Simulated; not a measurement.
**C12H16S2V: single-point calculation**

The run: single-point calculation of C12H16S2V, multiplicity 2. Method and program: UHF-MP2, frozen core/def2-SVP.

The geometry comes from this level: r2SCAN-D4/def2-SVP.

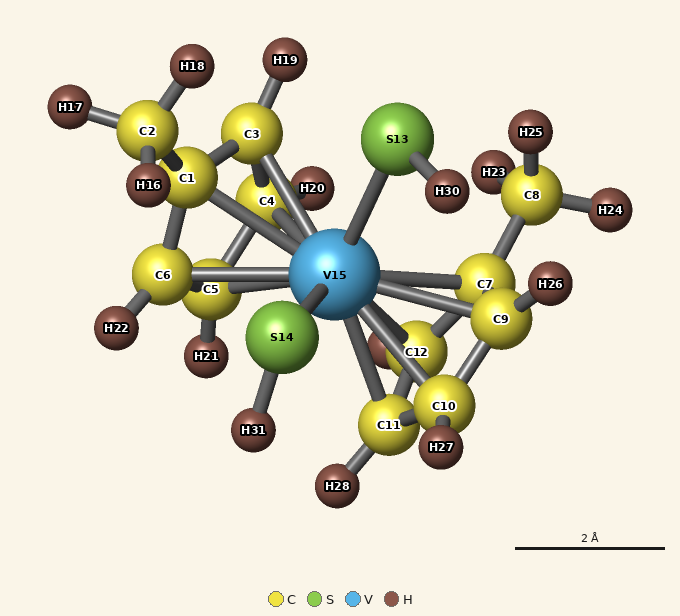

Figure 1. The input geometry (ball-and-stick view, seen at a tilt; atoms are numbered from 1 in the order of the input). Sticks mark near contacts.

Input:
```yaml
crystal:
  periodic: [false, false, false]
  atoms:
    - {symbol: C, position_ang: [0.504987, -0.238703, 2.221640]}
    - {symbol: C, position_ang: [1.820023, -0.346416, 2.907948]}
    - {symbol: C, position_ang: [-0.166304, 0.958045, 1.824604]}
    - {symbol: C, position_ang: [-1.417554, 0.614731, 1.272464]}
    - {symbol: C, position_ang: [-1.534784, -0.809931, 1.310786]}
    - {symbol: C, position_ang: [-0.353098, -1.327137, 1.886044]}
    - {symbol: C, position_ang: [-0.776401, 0.938224, -1.866694]}
    - {symbol: C, position_ang: [-0.967749, 2.416833, -1.778109]}
    - {symbol: C, position_ang: [0.380195, 0.277654, -2.384276]}
    - {symbol: C, position_ang: [0.182864, -1.119829, -2.315812]}
    - {symbol: C, position_ang: [-1.084100, -1.354229, -1.720468]}
    - {symbol: C, position_ang: [-1.686493, -0.083852, -1.486396]}
    - {symbol: S, position_ang: [2.051702, 1.230608, -0.056432]}
    - {symbol: S, position_ang: [1.928484, -1.955374, -0.092499]}
    - {symbol: V, position_ang: [0.161986, -0.283529, -0.134044]}
    - {symbol: H, position_ang: [2.399079, -1.179160, 2.477237]}
    - {symbol: H, position_ang: [1.662317, -0.548501, 3.981280]}
    - {symbol: H, position_ang: [2.402493, 0.577678, 2.800351]}
    - {symbol: H, position_ang: [0.234099, 1.967175, 1.925789]}
    - {symbol: H, position_ang: [-2.156458, 1.316670, 0.889003]}
    - {symbol: H, position_ang: [-2.384973, -1.396547, 0.963295]}
    - {symbol: H, position_ang: [-0.112681, -2.379238, 2.033075]}
    - {symbol: H, position_ang: [-1.809787, 2.680069, -1.120704]}
    - {symbol: H, position_ang: [-1.178136, 2.840807, -2.774486]}
    - {symbol: H, position_ang: [-0.052196, 2.893135, -1.392507]}
    - {symbol: H, position_ang: [1.264220, 0.780107, -2.770272]}
    - {symbol: H, position_ang: [0.904237, -1.873623, -2.618505]}
    - {symbol: H, position_ang: [-1.528073, -2.328595, -1.515087]}
    - {symbol: H, position_ang: [-2.679048, 0.082258, -1.068681]}
    - {symbol: H, position_ang: [2.809463, 0.710948, -1.047463]}
    - {symbol: H, position_ang: [1.181664, -3.060280, -0.351072]}
basis:
  gaussian: {orbitals: def2-SVP, initial_orbitals: start.molden}
magnetization: {spin_polarized: true, initial_magnetization: 1}
correlation: {method: mp2}
scf: {omitted_lower_state_checks: [starts]}
output: {orbitals: {seedname: orbitals}}
```

Run on 2 CPU threads, shared host.

Command:
```bash
dft run in.yaml --threads 2 --pin off --events-out ev --progress --plain --max-ram 22528MiB --backend cuda --devices 0, --max-vram 18GiB
```

The program's output:
```
Functional definition: HF
  name "HF"
  cite "Fock, Z. Phys. 61, 126 (1930) doi:10.1007/BF01340294"
  parent pbe
  exchange = exact_x
  correlation = 0
these checks for a lower state are left out or cut short: starts
3249 factors; integrals over basis functions are off by at most 1.4e-3 eV
mean field evaluation 1: about -59886.9614 eV, gradient 2.6e1 eV
mean field evaluation 2: about -59889.5672 eV, gradient 2.1e0 eV
mean field evaluation 4: about -59889.9758 eV, gradient 1.7e0 eV
mean field evaluation 8: about -59890.6588 eV, gradient 4.7e-2 eV
mean field -59890.65897576 eV, -2200.9411220123 hartree, gradient 2.8e-6 eV, S^2 1.620549; 0 other end points of the search recorded, 0 dependent functions left out
27 core orbitals not correlated: weight in the atoms' cores, before any rotation towards them, 1.000 or more for the frozen orbitals, at most 0.000 for the correlated occupied ones
reference -59890.65897576 eV, -2200.9411220123 hartree; 45, 44 occupied and 243, 244 virtual orbitals, 3249 factors
second order -61.52325887 eV of doubles, -0.00000000 eV of singles
Total energy: -59952.18223462 eV, -2203.2020600738 hartree
Checks for a lower state left out: starts
```

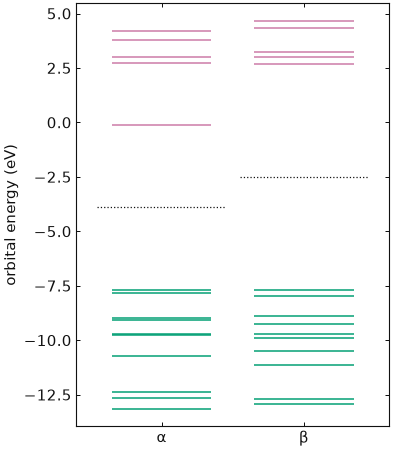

Figure 2. Orbital energies near the frontier for α and β spins; the dotted line parts filled from empty levels, and levels within 0.02 eV of each other stand side by side. α: highest filled −7.70 eV, lowest empty −0.10 eV, 7.60 eV apart; β: highest filled −7.67 eV, lowest empty 2.67 eV, 10.34 eV apart.

Results in brief:

- outcome: converged
- total energy: −59952.1822 eV
- mean-field energy: −59890.6590 eV
- ⟨S²⟩: 1.621
- SCF solution under orbital rotations: stable
- HOMO (either spin): −7.67 eV
- LUMO (either spin): −0.10 eV
- wall time: 8 s (CPU time 9.8 s)
- peak memory: 0.97 GiB

Notes:

⟨S²⟩ is 1.62 against 0.75 for a pure state: the solution is spin-contaminated.

Hardware used: one NVIDIA H100 GPU, with 2 threads of AMD EPYC 7R13. The machine and GPU were shared with other jobs. The program was a development build.
